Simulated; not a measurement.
# Ag: vibrational heat capacity

Silver (Ag) in the cubic space group Fm3̄m, a = 4.054 Å. The phonons behind the curve were computed with PBEsol from force constants that density-functional perturbation theory gave on 4 × 4 × 4 wavevectors (a plane-wave cutoff of 420 eV and 24 × 24 × 24 k-points), at the computed lattice constants.

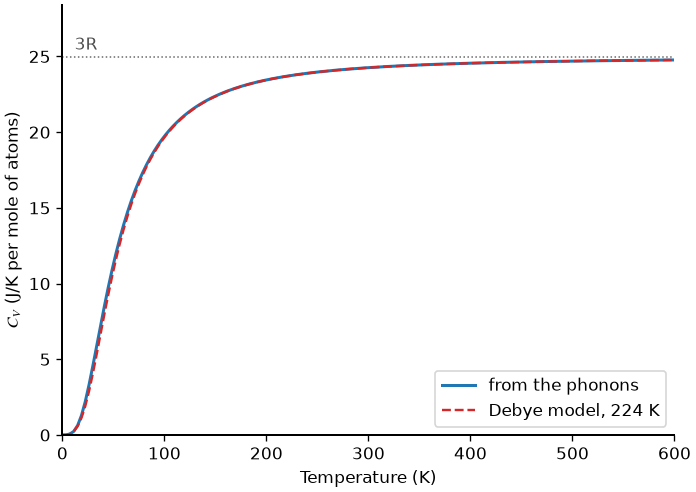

At 300 K the heat capacity is 24.3 J/K per mole of atoms, 97 % of the classical 3R = 24.9. It passes half of the classical value at 54 K. The highest phonon frequency is 179 cm⁻¹, which corresponds to 257 K: far below that temperature the stiffest modes are hardly excited. The dashed line is a Debye model with 224 K, taken from the second moment of the spectrum. It departs most near 38 K, where it is 0.5 J/K lower than the sum over the computed modes. The calculation is harmonic and at constant volume, so a measured heat capacity at constant pressure lies somewhat higher at high temperature.

Run time: 5.3 min on 4 threads of Arm Neoverse V2, shared host (DFPT phonons, PBEsol, Ag, 1 atom, k-mesh 24×24×24, cutoff 420 eV, q-mesh 4×4×4).
